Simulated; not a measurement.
**The self-interstitial Mg_i (4-fold void) in MgSc2S4 (Fd-3m) at charge +1**

How does the lattice of MgSc2S4 (Fd-3m) respond to Mg_i (4-fold void) at charge +1, and which states lie at the filling edge? The model is a cell of 56 host atoms with 1 Mg put in.

Method: plane-wave PAW DFT, PBEsol; relaxation and single points of a defect supercell at fixed charge in a uniform background.

## (1) Set-up

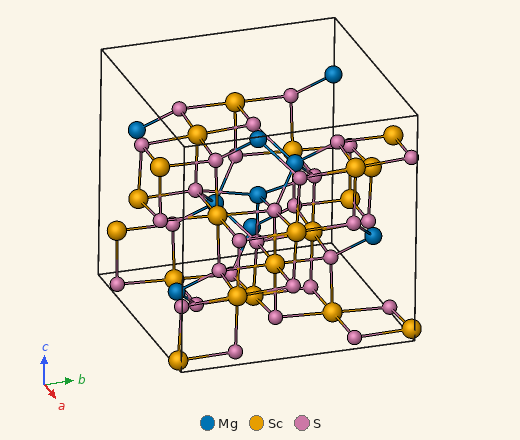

The cell as given, slightly off an axis (magnesium blue, scandium orange, sulfur pink). Some periodic images of atoms are drawn too.

The cell holds 57 atoms: 9 Mg, 16 Sc and 32 S. Cell: a = 10.581 Å, b = 10.581 Å, c = 10.581 Å, α = 90.0°, β = 90.0°, γ = 90.0°. It derives from MgSc2S4 (space group Fd-3m). Nearest the centre at fractional (0.162, 0.125, 0.088): Mg57 at 0.00 Å, Mg5 at 2.36 Å, Mg1 at 2.36 Å, S25 at 2.36 Å, S49 at 2.36 Å, S53 at 2.79 Å, S46 at 2.79 Å, S37 at 3.16 Å. The cell carries charge +1.

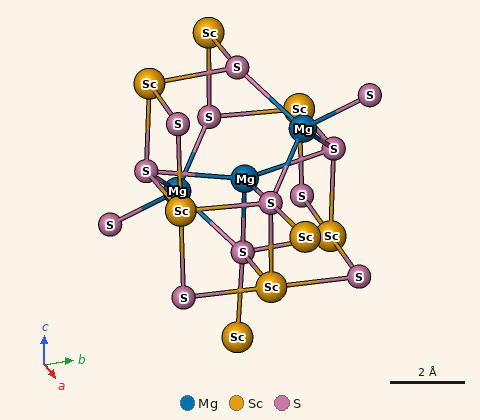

The atoms within 5 Å of the centre.

The host's dielectric constants go in as inputs: 6.61 for the electrons alone, 15.67 with the ions, from a response run on this crystal (DFPT, PBEsol) at that run's own cell.

The cell's shortest repeat is 10.6 Å.

The total moment is held at 1 μB.

## (2) Relaxing the atoms, PBEsol

Random displacements of about 0.05 Å break the site symmetry at the start, so that the relaxation can reach a distorted minimum if there is one. Forces are taken at one point at (¼, ¼, ¼). The cell holds 1 electron fewer than the neutral one, with a uniform background that keeps it neutral on the whole. The electron count is odd, so at least one spin is unpaired; this run locks the moment at 1 μB.

File qp1_M1.relax/input.yaml:

```yaml
crystal:
  lattice:
    - [10.58071308, 0.0, 0.0]
    - [0.0, 10.58071308, 0.0]
    - [0.0, 0.0, 10.58071308]
  atoms:
    - { symbol: Mg, position: [0.0, 0.0, 0.0] }
    - { symbol: Mg, position: [0.0, 0.5, 0.5] }
    - { symbol: Mg, position: [0.5, 0.0, 0.5] }
    - { symbol: Mg, position: [0.5, 0.5, 0.0] }
    - { symbol: Mg, position: [0.25, 0.25, 0.25] }
    - { symbol: Mg, position: [0.25, 0.75, 0.75] }
    - { symbol: Mg, position: [0.75, 0.25, 0.75] }
    - { symbol: Mg, position: [0.75, 0.75, 0.25] }
    - { symbol: Sc, position: [0.125, 0.125, 0.625] }
    - { symbol: Sc, position: [0.125, 0.625, 0.125] }
    - { symbol: Sc, position: [0.625, 0.125, 0.125] }
    - { symbol: Sc, position: [0.625, 0.625, 0.625] }
    - { symbol: Sc, position: [0.375, 0.375, 0.625] }
    - { symbol: Sc, position: [0.375, 0.875, 0.125] }
    - { symbol: Sc, position: [0.875, 0.375, 0.125] }
    - { symbol: Sc, position: [0.875, 0.875, 0.625] }
    - { symbol: Sc, position: [0.375, 0.125, 0.875] }
    - { symbol: Sc, position: [0.375, 0.625, 0.375] }
    - { symbol: Sc, position: [0.875, 0.125, 0.375] }
    - { symbol: Sc, position: [0.875, 0.625, 0.875] }
    - { symbol: Sc, position: [0.125, 0.375, 0.875] }
    - { symbol: Sc, position: [0.125, 0.875, 0.375] }
    - { symbol: Sc, position: [0.625, 0.375, 0.375] }
    - { symbol: Sc, position: [0.625, 0.875, 0.875] }
    - { symbol: S, position: [0.38308278, 0.11691722, 0.11691722] }
    - { symbol: S, position: [0.38308278, 0.61691722, 0.61691722] }
    - { symbol: S, position: [0.88308278, 0.11691722, 0.61691722] }
    - { symbol: S, position: [0.88308278, 0.61691722, 0.11691722] }
    - { symbol: S, position: [0.36691722, 0.36691722, 0.86691722] }
    - { symbol: S, position: [0.36691722, 0.86691722, 0.36691722] }
    - { symbol: S, position: [0.86691722, 0.36691722, 0.36691722] }
    - { symbol: S, position: [0.86691722, 0.86691722, 0.86691722] }
    - { symbol: S, position: [0.36691722, 0.13308278, 0.63308278] }
    - { symbol: S, position: [0.36691722, 0.63308278, 0.13308278] }
    - { symbol: S, position: [0.86691722, 0.13308278, 0.13308278] }
    - { symbol: S, position: [0.86691722, 0.63308278, 0.63308278] }
    - { symbol: S, position: [0.11691722, 0.11691722, 0.38308278] }
    - { symbol: S, position: [0.11691722, 0.61691722, 0.88308278] }
    - { symbol: S, position: [0.61691722, 0.11691722, 0.88308278] }
    - { symbol: S, position: [0.61691722, 0.61691722, 0.38308278] }
    - { symbol: S, position: [0.38308278, 0.38308278, 0.38308278] }
    - { symbol: S, position: [0.38308278, 0.88308278, 0.88308278] }
    - { symbol: S, position: [0.88308278, 0.38308278, 0.88308278] }
    - { symbol: S, position: [0.88308278, 0.88308278, 0.38308278] }
    - { symbol: S, position: [0.13308278, 0.36691722, 0.63308278] }
    - { symbol: S, position: [0.13308278, 0.86691722, 0.13308278] }
    - { symbol: S, position: [0.63308278, 0.36691722, 0.13308278] }
    - { symbol: S, position: [0.63308278, 0.86691722, 0.63308278] }
    - { symbol: S, position: [0.13308278, 0.13308278, 0.86691722] }
    - { symbol: S, position: [0.13308278, 0.63308278, 0.36691722] }
    - { symbol: S, position: [0.63308278, 0.13308278, 0.36691722] }
    - { symbol: S, position: [0.63308278, 0.63308278, 0.86691722] }
    - { symbol: S, position: [0.11691722, 0.38308278, 0.11691722] }
    - { symbol: S, position: [0.11691722, 0.88308278, 0.61691722] }
    - { symbol: S, position: [0.61691722, 0.38308278, 0.61691722] }
    - { symbol: S, position: [0.61691722, 0.88308278, 0.11691722] }
    - { symbol: Mg, position: [0.161988, 0.125, 0.088012] }
  host:
    repeats: [1, 1, 1]
    atoms:
      - { symbol: Mg, position: [0.0, 0.0, 0.0] }
      - { symbol: Mg, position: [0.0, 0.5, 0.5] }
      # ... 54 more atoms of the perfect host
total_charge: 1
basis:
  ecutwfc: 420
  xc_grid: 2
hamiltonian:
  xc: pbesol
kpoints:
  mp_grid: { grid: [1, 1, 1], shift: [0.25, 0.25, 0.25] }
magnetization:
  spin_polarized: true
  initial_magnetization: 1
  spin_locking: { lock_magnetization: hard }
scf:
  occupations: { method: fixed }
  max_iter: 80
output:
  forces: true
  charged_corrections:
    epsilon: 6.61
    static_epsilon: 15.67
    defect_position: [0.161988, 0.125, 0.088012]
relax:
  f_tol: 0.02
  max_steps: 80
  random_displacement: { amplitude: 0.05, seed: 4862 }
checkpoint:
  write: "../qp1_M1.relax.run"
  compress: false
  write_wavefunctions: true
  write_every: 100000
```

Started as:

```sh
$ dft run input.yaml --threads 4 --pin off --max-ram 14131MiB --backend cpu --events-out ev --progress --plain --runs-dir out
```

Numbers of over 12 decimals in the logs are rounded to 6 here.

Output:

```text
[... repeated set-up lines and file paths are left out, and long positions are rounded to six places ...]
Engine: dft, x86_64-unknown-linux-gnu
Pseudopotentials: kind: paw
Pseudopotential: Mg, paw, valence charge 10, recommended cutoff 420 eV (normal), Mg.paw
Pseudopotential: Sc, paw, valence charge 11, recommended cutoff 420 eV (normal), Sc.paw
Pseudopotential: S, paw, valence charge 6, recommended cutoff 420 eV (normal), S.paw
Functional definition: PBEsol
  exchange = pbesol_x
  correlation = pbesol_c
Crystal: 57 atoms, lattice volume = 1184.527 Å³
Basis set: ecut = 420 eV, 23031 PW (Γ), exchange–correlation on 144×144×144 points (8 copies of the dense FFT grid, shifted against one another)
Bands: 286, of which v1, the nominal top of the filled ones, is band 229 counted from 1 (228 counted from 0)
Symmetry: 1 space group operations
k-points: 1
Non-local potential: Mg, projectors of the file, l = 0: 3, l = 1: 2, l = 2: 1
Non-local potential: Sc, projectors of the file, l = 0: 3, l = 1: 2, l = 2: 3, l = 3: 1
Non-local potential: S, projectors of the file, l = 0: 2, l = 1: 2, l = 2: 2
PAW form: soft (Blöchl's): semilocal exchange-correlation on the pseudo side does not see the compensation charge
PAW frozen core: Mg, regenerated for the run's functional, and the local potential with it (the file was generated under x = pbe(κ = 0.804, μ = 0.219515), c = pbe(β = 0.066725))
PAW frozen core: Sc, regenerated for the run's functional, and the local potential with it (the file was generated under x = pbe(κ = 0.804, μ = 0.219515), c = pbe(β = 0.066725))
PAW frozen core: S, regenerated for the run's functional, and the local potential with it (the file was generated under x = pbe(κ = 0.804, μ = 0.219515), c = pbe(β = 0.066725))
PAW one-centre angular grid: Mg, 110 points (default); XC on 64 Gauss nodes
PAW one-centre angular grid: Sc, 590 points (default); XC on 64 Gauss nodes
PAW one-centre angular grid: S, 110 points (default); XC on 64 Gauss nodes
Initial density: superposition of atomic densities (chi_scale 0.1, normalization cell, long waves kept (reshape's long-wave potential 0.17 eV rms))
Starting moments: Σ|m| = 1 μB on 57 of 57 sites
Initial wavefunctions: pseudopotential atomic-orbital guess
Functional: x = pbesol(κ = 0.804, μ = 0.123457), c = pbesol(β = 0.046)
SCF iter   1: F=—  HF=-79422.240607 eV  |F-HF|=—  |Δ(HF+E_count)|=         —  Δρ=2.05e-2 (↑2.02e-2 ↓2.05e-2)  dr2=4.23e1  dr2_m=2.52e-2  M=1.000 μB ∫|m|=1.008 μB  β_m=0.30  ethr=3.10e-3  ⟨swp⟩=4.0  Hψ=1786  notcnv=0  defer=108
preconditioner: auto → Resta (q_TF=auto, 2.328 Å⁻¹)  ε∞=7.0  [insulator: Δε(μ)=0.232 eV  Ē_g=7.041 eV  n_scr=250 (ndim 8)  ℏωp=17.3 eV  f_vac=0.000  ε∞_Penn≈7.0]
spin=Collinear: Resta preconditioning applied to the charge; magnetization (m = ρ↑ − ρ↓) channel mixes plain (no charge-response kernel on spin).
SCF iter   2: F=—  HF=-79416.877791 eV  |F-HF|=—  |Δ(HF+E_count)|=    5.36e0  Δρ=1.32e-2 (↑1.27e-2 ↓1.32e-2)  dr2=1.55e1  dr2_m=1.11e-2  M=1.000 μB ∫|m|=1.011 μB  β_m=0.50  ethr=3.10e-3  ⟨swp⟩=4.0  Hψ=887  notcnv=0  defer=110
SCF iter   3: F=—  HF=-79413.966629 eV  |F-HF|=—  |Δ(HF+E_count)|=    2.91e0  Δρ=4.65e-3 (↑4.62e-3 ↓4.65e-3)  dr2=1.88e0  dr2_m=1.85e-3  M=1.000 μB ∫|m|=1.050 μB  β_m=0.59  ethr=3.10e-3  ⟨swp⟩=2.0  Hψ=668  notcnv=0  defer=107
SCF iter   4: F=—  HF=-79413.755221 eV  |F-HF|=—  |Δ(HF+E_count)|=   2.11e-1  Δρ=1.55e-3 (↑1.55e-3 ↓1.50e-3)  dr2=1.68e-1  dr2_m=3.01e-4  M=1.000 μB ∫|m|=1.090 μB  β_m=0.73  ethr=4.11e-4  ⟨swp⟩=3.0  Hψ=673  notcnv=0  defer=110
SCF iter   5: F=—  HF=-79413.786281 eV  |F-HF|=—  |Δ(HF+E_count)|=   3.11e-2  Δρ=8.12e-4 (↑8.12e-4 ↓6.83e-4)  dr2=4.56e-2  dr2_m=2.30e-4  M=1.000 μB ∫|m|=1.102 μB  β_m=0.72  ethr=3.69e-5  ⟨swp⟩=3.0  Hψ=1057  notcnv=0  defer=111
SCF iter   6: F=—  HF=-79413.796302 eV  |F-HF|=—  |Δ(HF+E_count)|=   1.00e-2  Δρ=2.63e-4 (↑2.63e-4 ↓2.62e-4)  dr2=4.13e-3  dr2_m=6.42e-6  M=1.000 μB ∫|m|=1.105 μB  β_m=0.86  ethr=9.99e-6  ⟨swp⟩=4.0  Hψ=916  notcnv=0  defer=111
SCF iter   7: F=—  HF=-79413.802857 eV  |F-HF|=—  |Δ(HF+E_count)|=   6.55e-3  Δρ=9.95e-5 (↑9.95e-5 ↓8.77e-5)  dr2=7.03e-4  dr2_m=2.44e-6  M=1.000 μB ∫|m|=1.104 μB  β_m=0.81  ethr=9.05e-7  ⟨swp⟩=2.0  Hψ=825  notcnv=0  defer=111
SCF iter   8: F=—  HF=-79413.803090 eV  |F-HF|=—  |Δ(HF+E_count)|=   2.33e-4  Δρ=3.61e-5 (↑3.61e-5 ↓3.34e-5)  dr2=8.08e-5  dr2_m=2.97e-7  M=1.000 μB ∫|m|=1.103 μB  β_m=0.89  ethr=1.54e-7  ⟨swp⟩=2.5  Hψ=912  notcnv=0  defer=111
SCF iter   9: F=-79413.803158 eV  HF=-79413.803157 eV  |F-HF|=1.12e-6  |Δ(HF+E_count)|=   6.69e-5  Δρ=1.08e-5 (↑1.08e-5 ↓1.00e-5)  dr2=6.74e-6  dr2_m=1.91e-8  M=1.000 μB ∫|m|=1.103 μB  ethr=2.19e-9  ⟨swp⟩=3.0  Hψ=2105  notcnv=0
SCF 1 converged in 9 iterations: F = -79413.803158 eV  dr2 = 6.74e-6
  greatest PAW one-centre occupation: 1.000 electrons in one spin orbital (limit 2), on the Mg atom at site 0 (counted from 0), in its partial waves of l = 0
relax step   1: F+E_penalty+E_count = -79413.80315838 eV  Δ(F+E_penalty+E_count) = +0.000e0 eV  max|allowed force component| = 3.198e0 eV/Å  Δτ_max = 0.0000 Å  (9 SCF iters, dr2 threshold 1.00e-5 eV, accepted)
[... the SCF cycles and remarks between the steps are left out from here to the last step ...]
relax step   2: F+E_penalty+E_count = -79415.69824199 eV  Δ(F+E_penalty+E_count) = -1.895e0 eV  max|allowed force component| = 1.553e0 eV/Å  Δτ_max = 0.1948 Å  (6 SCF iters, dr2 threshold 1.00e-4 eV, accepted)
relax step   3: F+E_penalty+E_count = -79416.31404581 eV  Δ(F+E_penalty+E_count) = -6.158e-1 eV  max|allowed force component| = 4.793e-1 eV/Å  Δτ_max = 0.1948 Å  (5 SCF iters, dr2 threshold 1.00e-4 eV, accepted)
relax step   4: F+E_penalty+E_count = -79416.45368646 eV  Δ(F+E_penalty+E_count) = -1.396e-1 eV  max|allowed force component| = 1.878e-1 eV/Å  Δτ_max = 0.2000 Å  (6 SCF iters, dr2 threshold 2.19e-5 eV, accepted)
relax step   5: F+E_penalty+E_count = -79416.47578053 eV  Δ(F+E_penalty+E_count) = -2.209e-2 eV  max|allowed force component| = 8.283e-3 eV/Å  Δτ_max = 0.1288 Å  (6 SCF iters, dr2 threshold 3.36e-6 eV, accepted)
iter 1 solved again at ethr=4.11e-10 eV; its pass at ethr=3.10e-3 eV (dr2=1.88e-6 eV) is discarded
SCF iter   1: F=—  HF=-79416.475780 eV  |F-HF|=—  |Δ(HF+E_count)|=         —  Δρ=4.84e-6 (↑4.84e-6 ↓4.49e-6)  dr2=1.88e-6  dr2_m=5.24e-9  M=1.000 μB ∫|m|=1.097 μB  β_m=0.30  ethr=4.11e-10  ⟨swp⟩=1.0  Hψ=1396  notcnv=0  defer=104
SCF iter   2: F=—  HF=-79416.475781 eV  |F-HF|=—  |Δ(HF+E_count)|=   1.97e-7  Δρ=3.42e-6 (↑3.41e-6 ↓3.42e-6)  dr2=1.04e-6  dr2_m=7.25e-10  M=1.000 μB ∫|m|=1.097 μB  β_m=0.65  ethr=4.11e-10  ⟨swp⟩=1.5  Hψ=469  notcnv=0  defer=104
SCF iter   3: F=—  HF=-79416.475781 eV  |F-HF|=—  |Δ(HF+E_count)|=   5.14e-7  Δρ=1.69e-6 (↑1.69e-6 ↓1.43e-6)  dr2=2.77e-7  dr2_m=9.57e-10  M=1.000 μB ∫|m|=1.097 μB  β_m=0.70  ethr=2.28e-10  ⟨swp⟩=2.0  Hψ=656  notcnv=0  defer=104
SCF iter   4: F=-79416.475781 eV  HF=-79416.475781 eV  |F-HF|=3.00e-9  |Δ(HF+E_count)|=   1.15e-7  Δρ=3.95e-7 (↑3.89e-7 ↓3.95e-7)  dr2=8.09e-9  dr2_m=2.12e-11  M=1.000 μB ∫|m|=1.097 μB  ethr=2.19e-11  ⟨swp⟩=2.0  Hψ=1738  notcnv=0
SCF 6 converged in 4 iterations: F = -79416.475781 eV  dr2 = 8.09e-9
relax step   6: F+E_penalty+E_count = -79416.47578118 eV  Δ(F+E_penalty+E_count) = -6.446e-7 eV  max|allowed force component| = 8.106e-3 eV/Å  Δτ_max = 0.0000 Å  (4 SCF iters, accepted)
NSCF: frozen V_eff on 1 k-points
the band table was solved once a step of the walk had ended and its energy, with any forces and stress, was formed, with the checks that follow a solve (2342 applications of the Hamiltonian). They found nothing against the state; [...]
SCF converged after 4 iterations
Magnetization: 1.0000 μB (229.0000 up, 228.0000 down)
Absolute magnetization: 1.0972 μB (∫|ρ↑−ρ↓|, with the PAW one-centre terms)
Spin contamination: 0.0007 ħ² per cell (⟨S²⟩ above its minimum at these occupations)
Per-site moments (μB) at R_I (Å): [(0.00619316, 0.936638), (0.0058859, 0.997922), (0.00588952, 0.997993), [... 54 left out ...]
Free energy (F): -79416.475781 eV
Harris-Foulkes:  -79416.475781 eV  (|F-HF|=3.00e-9)
Internal energy: -79416.475781 eV  (E = F + TS)
E sigma→0 (E₀):  -79416.475781 eV
Fermi energy:    7.822293 (↑ 7.822293, ↓ 5.956822) eV
--- Per-component energies (eV) ---
  E_band       = -6087.344656
  E_kinetic    = 8311.525112
  E_local      = -34884.014141  (includes V_loc(G=0)·N_el)
  E_nonlocal   = 3070.400866
  E_hartree    = 12437.658357
  E_xc         = -5020.628612
  E_vxc        = -5231.157892  (∫ρ·V_xc dr)
  E_paw        = -36121.818250  (= ΣΔE_a)
  E_vpaw       = -2229.415069  (= ΣTr[D̂ρ^β])
  E_aug_tail   = 0.000187  (compensation charges beyond the density's cutoff)
  E_ewald      = -27214.175838
  E_core_change = 4.576539  (= ΣΔE_core)
  E_smearing   = -0.000000  (= −TS)
  E_closure    = -0.000000  (closes the sum)
  E_deformation_potential = 13.707090  (in the stress; not in F)
  Σ components = -79416.475781   (vs F -79416.475781, Δ=0.00e0)
--- Forces (eV/Å), atoms counted from 1 ---
  atom   1  Mg     0.00141570    -0.00025843    -0.00621001
  atom   2  Mg     0.00235560    -0.00021396    -0.00195767
  [... 2 atoms left out ...]
  atom   5  Mg     0.00537950     0.00362620    -0.00209552
  [... 11 atoms left out ...]
  atom  17  Sc     0.00162081    -0.00026276    -0.00227774
  [... 7 atoms left out ...]
  atom  25  S     -0.00383855     0.00029902     0.00161082
  [... 9 atoms left out ...]
  atom  35  S      0.00027306    -0.00157366    -0.00057823
  [... 1 atom left out ...]
  atom  37  S      0.00172641     0.00139149    -0.00142864
  [... 8 atoms left out ...]
  atom  46  S     -0.00142881     0.00218869    -0.00014811
  [... 2 atoms left out ...]
  atom  49  S      0.00016090    -0.00020388     0.00256687
  [... 3 atoms left out ...]
  atom  53  S      0.00091361    -0.00183198     0.00222063
  [... 3 atoms left out ...]
  atom  57  Mg    -0.00810574     0.00084144     0.00690039
  max |Σ_I F_I| component: 2.20e-5 eV/Å
--- Charged-cell corrections in eV (Makov–Payne, q = +1.000 e, ε = 15.670) ---
  F (periodic)     = -79416.475781  (uncorrected; the corrections below are reported, never added to it)
  E_corr1          = +0.123209  (monopole, q²α_M/2εL)
  F Makov-Payne    = -79416.352572  (F + E_corr1; no measured alignment; for a localised charge, not one spread in a band: unchecked)
  no potential alignment in this run, which stands beside a crystal: run the host's input off dft write-host-input, and read the two finished runs by dft place-levels (neither reads a slab, a wire or a sheet, whose cell leaves a vacuum)
--- Band table (eV) ---
  k-point 0 ↑: bands = ["-68.8665", "-68.4155", "-68.4153", "-68.1302", [... 278 left out ...] "10.2403", "10.2848", "10.2848", "10.3079"]
  k-point 0 ↓: bands = ["-68.8614", "-68.4117", "-68.4115", "-68.1273", [... 278 left out ...] "10.2597", "10.3068", "10.3068", "10.3247"]
--- Relaxed structure (6 steps of the walk, 6 accepted, 0 SCFs on fresh bases) ---
  F+E_penalty+E_count = -79416.47578118 eV   max|allowed force component| = 8.106e-3 eV/Å
  atoms:
    - { symbol: Mg, position: [-0.023382, -0.023984, -0.023697] }
    - { symbol: Mg, position: [0.004009, 0.500403, 0.500224] }
    [... 2 atoms left out ...]
    - { symbol: Mg, position: [0.273772, 0.273210, 0.273454] }
    [... 11 atoms left out ...]
    - { symbol: Sc, position: [0.375983, 0.124681, 0.873999] }
    [... 7 atoms left out ...]
    - { symbol: S, position: [0.373578, 0.121728, 0.121452] }
    [... 9 atoms left out ...]
    - { symbol: S, position: [0.877740, 0.127946, 0.127684] }
    [... 1 atom left out ...]
    - { symbol: S, position: [0.122300, 0.121397, 0.372289] }
    [... 8 atoms left out ...]
    - { symbol: S, position: [0.128718, 0.876754, 0.127563] }
    [... 2 atoms left out ...]
    - { symbol: S, position: [0.128513, 0.127630, 0.876449] }
    [... 3 atoms left out ...]
    - { symbol: S, position: [0.122486, 0.372594, 0.121314] }
    [... 3 atoms left out ...]
    - { symbol: Mg, position: [0.126133, 0.124688, 0.123870] }
```

Wall time 2.4 min (4 threads of Intel Xeon Platinum 8375C at 2.90GHz (Ice Lake), shared host); peak memory 3.6 GiB.

Relaxation path:

```csv
step,energy less that of the first step (eV),largest force component (eV/Å)
1,0.0000,3.1984
2,-1.8951,1.5535
3,-2.5109,0.4793
4,-2.6505,0.1878
5,-2.6726,0.0083
6,-2.6726,0.0081
```

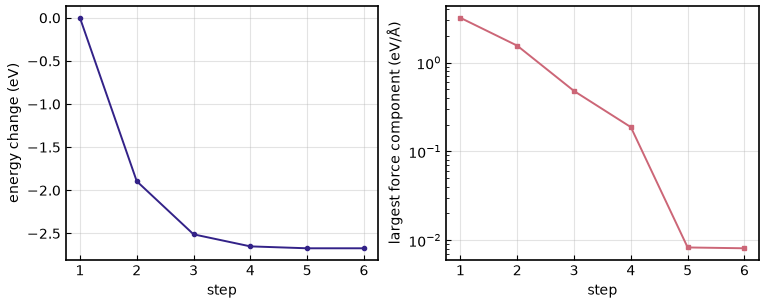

Energy and largest force along the relaxation.

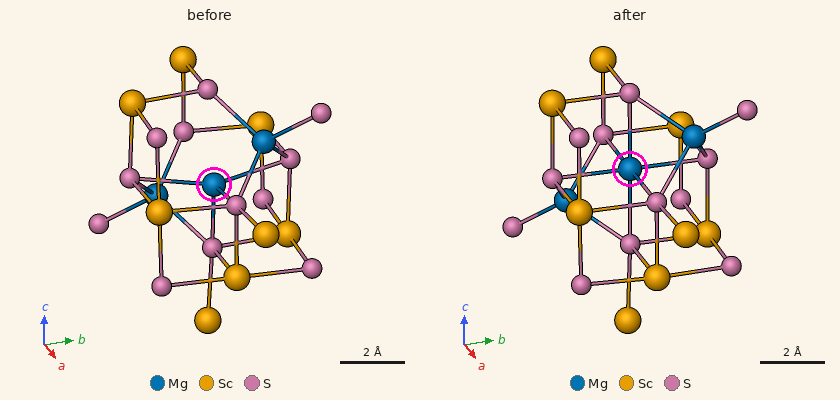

Before and after: the atoms that start within 5 Å of the centre. Mg57, which moves most, is ringed if it is among them.

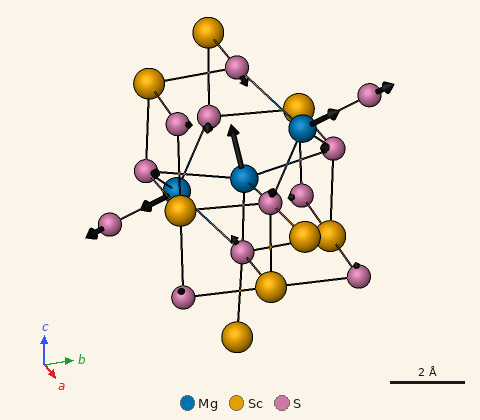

Displacements in the relaxation from the typed sites near the centre, exaggerated, the mean shift taken out; the longest in the cell stands for 0.53 Å.

The atoms that moved most (Å, from the sites as typed, ahead of the random displacement, the mean shift of all atoms taken out):

```csv
atom,dx,dy,dz,length
Mg57,-0.378,0.000,0.378,0.534
Mg1,-0.246,-0.250,-0.252,0.432
Mg5,0.253,0.249,0.247,0.432
S41,0.160,0.152,0.145,0.264
S32,-0.145,-0.152,-0.160,0.264
S35,0.116,-0.051,-0.059,0.140
S37,0.058,0.051,-0.116,0.139
S53,0.060,-0.107,0.045,0.131
```

The largest force component ends at 0.0081 eV/Å, within the tolerance of 0.02 eV/Å. The energy fell by 2.67 eV, counted from the randomly displaced start.

Neighbours of Mg57 at the end:

```csv
atom,distance (Å)
S49,2.618
S25,2.618
S53,2.623
S46,2.624
S35,2.629
S37,2.629
Mg5,2.723
Mg1,2.723
```

(Part 1 of 2 ends here.)

[Logs are printed without paths, hosts, clocks, repeated set-up lines and the standing remarks that a program may print on its own settings, such as how far it seeks lower states.]

[Hosts, paths, dates, database ids (printed as entryN), source tags and the programs' standing remarks are cut or masked in the printed files.]

[A defect's name tells the site on which it was built; relaxed atoms can leave that site.]

[For some hosts the program warned that the k-mesh of the response run may be too coarse for force constants and the static dielectric constant; such warnings are not shown here.]
